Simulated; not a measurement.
# Run report: C$_{4}$H$_{10}$GaN, single-point calculation

System: C$_{4}$H$_{10}$GaN, SMILES CC#[N+][GaH-]([CH3])[CH3].
Method: RKS PBE0-D4/def2-TZVPP.

The geometry comes from this level: PBE0-D4/def2-TZVP.

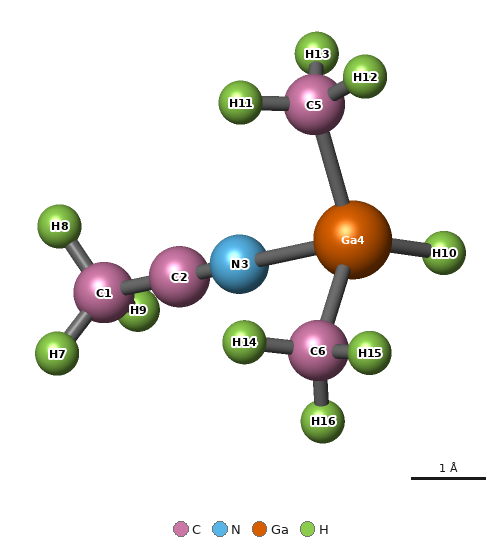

*The input geometry (ball-and-stick view, seen at a tilt; atoms are numbered from 1 in the order of the input). Sticks mark near contacts.*

Key numbers:

| quantity | value |
| --- | --- |
| outcome | converged |
| total energy | −58167.4843 eV |
| mean-field energy | −58167.2153 eV |
| dispersion energy | −0.2690 eV |
| SCF solution under orbital rotations | stable |
| HOMO | −6.66 eV |
| LUMO | −0.29 eV |
| hardware | 4 threads of Arm Neoverse V1, 23 GiB of memory available, shared host |
| wall time | 11 s (CPU time 29 s) |
| peak memory | 1.2 GiB |

The input:
```yaml
crystal:
  periodic: [false, false, false]
  atoms:
    - {symbol: C, position_ang: [0.926599, -1.433142, 2.910523]}
    - {symbol: C, position_ang: [0.657379, -0.671627, 1.713368]}
    - {symbol: N, position_ang: [0.445625, -0.066270, 0.765733]}
    - {symbol: Ga, position_ang: [0.031517, 1.074478, -1.050548]}
    - {symbol: C, position_ang: [0.597490, -0.297127, -2.374065]}
    - {symbol: C, position_ang: [-1.912998, 1.368170, -0.757485]}
    - {symbol: H, position_ang: [-0.000572, -1.592744, 3.462823]}
    - {symbol: H, position_ang: [1.356043, -2.400001, 2.644220]}
    - {symbol: H, position_ang: [1.631026, -0.889952, 3.542169]}
    - {symbol: H, position_ang: [1.025512, 2.271114, -0.739551]}
    - {symbol: H, position_ang: [-0.017893, -1.198178, -2.307884]}
    - {symbol: H, position_ang: [0.492244, 0.097181, -3.389134]}
    - {symbol: H, position_ang: [1.643982, -0.582480, -2.242619]}
    - {symbol: H, position_ang: [-2.463494, 0.424073, -0.733264]}
    - {symbol: H, position_ang: [-2.327378, 1.967719, -1.573444]}
    - {symbol: H, position_ang: [-2.107884, 1.906287, 0.173259]}
basis:
  gaussian: {orbitals: def2-TZVPP}
hamiltonian: {xc: pbe0, dispersion: d4}
output: {orbitals: {seedname: orbitals}}
```

Launched with:
```bash
dft run in.yaml --threads 4 --pin off --events-out ev --progress --plain --max-ram 11315MiB
```

What the program printed:
```
Functional definition: PBE0
  name "PBE0"
  cite "Adamo & Barone, J. Chem. Phys. 110, 6158 (1999) doi:10.1063/1.478522"
  cite "Perdew, Burke & Ernzerhof, Phys. Rev. Lett. 77, 3865 (1996) doi:10.1103/PhysRevLett.77.3865"
  parent pbe
  parameter a = 0.25
  parameter kappa = 0.804
  parameter beta = 0.06672455060314922
  exchange = (1 - a)*pbe_x(kappa = kappa, mu = beta*pi^2/3) + a*exact_x
  correlation = pbe_c(beta = beta)
1878 factors; their error is unknown
mean field evaluation 1: about -58151.1268 eV, gradient 8.7e1 eV
mean field evaluation 2: about -58142.3183 eV, gradient 1.0e2 eV
mean field evaluation 4: about -58166.8589 eV, gradient 9.5e0 eV
mean field evaluation 8: about -58167.0329 eV, gradient 4.2e-1 eV
mean field evaluation 16: about -58167.2153 eV, gradient 1.6e-4 eV
mean field -58167.21530102 eV, -2137.6057351578 hartree, gradient 2.6e-5 eV, S^2 0.000000; 0 other end points of the search recorded, 0 dependent functions left out
reference -58167.21534345 eV, -2137.6057367170 hartree; 36, 36 occupied and 307, 307 virtual orbitals, 1878 factors
Total energy: -58167.48434136 eV, -2137.6156222082 hartree
```

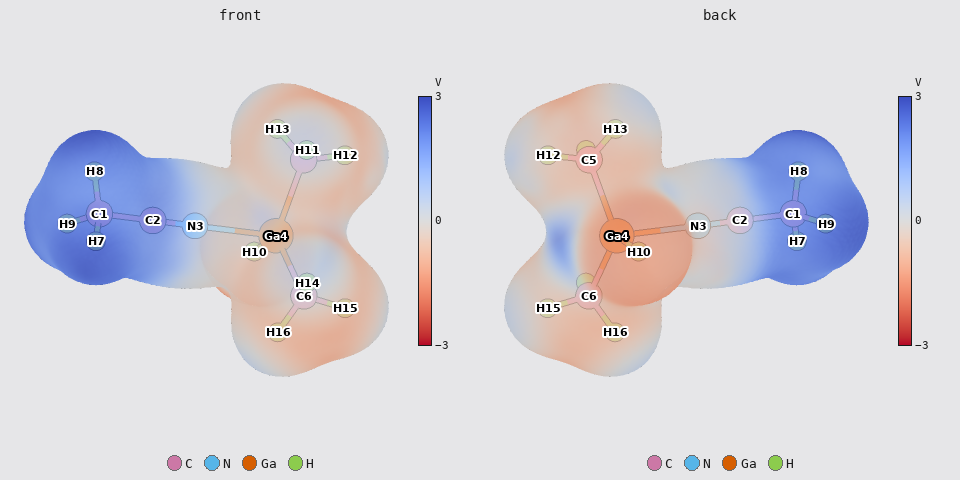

*The electrostatic potential painted on the density surface at 0.004 e/bohr³, seen at a tilt and from behind; the colour scale runs from red (negative) to blue (positive).*

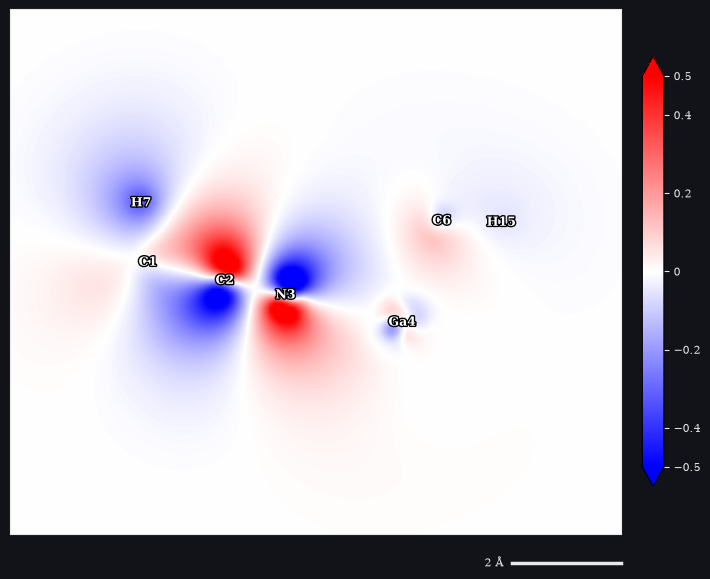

*One frontier orbital on the plane of atoms C2, C1 and H7 (values in Å⁻³ᐟ²; the overall sign is arbitrary).*

The LUMO, at −0.29 eV. It lies mainly on C2 (35 %), N3 (30 %) and C1 (10 %); π-antibonding (π*) across C2–N3.

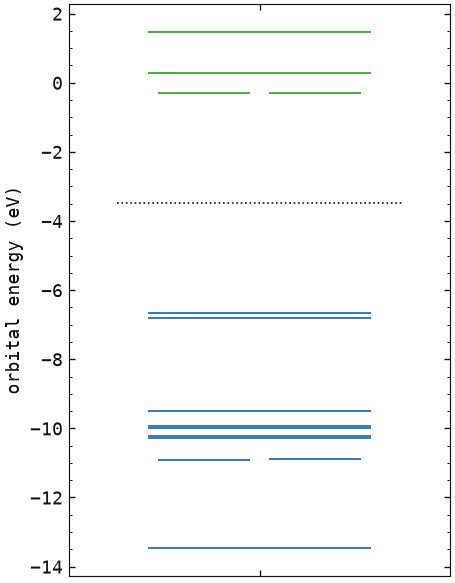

*Orbital energies near the frontier; the dotted line parts filled from empty levels, and levels within 0.02 eV of each other stand side by side.*

Highest filled −6.66 eV, lowest empty −0.29 eV, 6.37 eV apart.
